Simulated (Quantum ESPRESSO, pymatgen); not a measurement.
# Which functional gets the lattice constants of HgSe right?

HgSe in the cubic space group F4̄3m, with a = 6.072 Å, as measured (Inorganic Materials 25, 198 (1989)). The cell and the atoms were relaxed at zero pressure with three functionals in Quantum ESPRESSO.

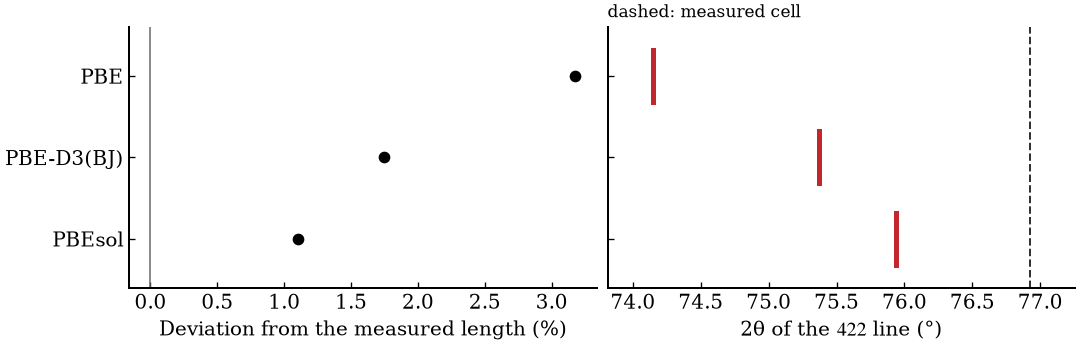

The volume deviates by +3.3 % with PBEsol, the smallest cell, to +9.8 % with PBE, the largest. The dispersion correction in PBE-D3(BJ) makes the cell's volume 4.1 % smaller than with PBE alone. In a powder pattern that matters: with Cu Kα radiation (1.5418 Å) the (422) line stands at 76.92° for the measured cell and between 74.15° and 75.94° for the computed ones, a smaller cell giving the larger angle. The computed cells leave out thermal expansion and zero-point motion, which usually make a real cell slightly larger; the temperature of the measurement isn't recorded.

| functional | a (Å) | volume (%) |
| --- | --- | --- |
| measured | 6.072 |  |
| PBEsol | 6.139 | +3.3 |
| PBE-D3(BJ) | 6.178 | +5.3 |
| PBE | 6.265 | +9.8 |

What the underlying runs cost (HgSe), on shared hosts:

| program | run | level | atoms | k-mesh | cutoff | hardware | wall time |
| --- | --- | --- | --- | --- | --- | --- | --- |
| pymatgen | X-ray powder pattern | – | – | – | – | 4 threads of Arm Neoverse V2 | 2.7 s |
| Quantum ESPRESSO's pw.x | cell relaxation | PBE | 2 | 8×8×8 | 544.2 eV | 4 MPI ranks of Arm Neoverse V1 | 28 s |
| Quantum ESPRESSO's pw.x | cell relaxation | PBE-D3(BJ) | 2 | 8×8×8 | 544.2 eV | 4 MPI ranks of Arm Neoverse V1 | 25 s |
| Quantum ESPRESSO's pw.x | cell relaxation | PBEsol | 2 | 8×8×8 | 544.2 eV | 4 MPI ranks of Arm Neoverse V1 | 24 s |

[This study's Quantum ESPRESSO runs used version 7.5.]
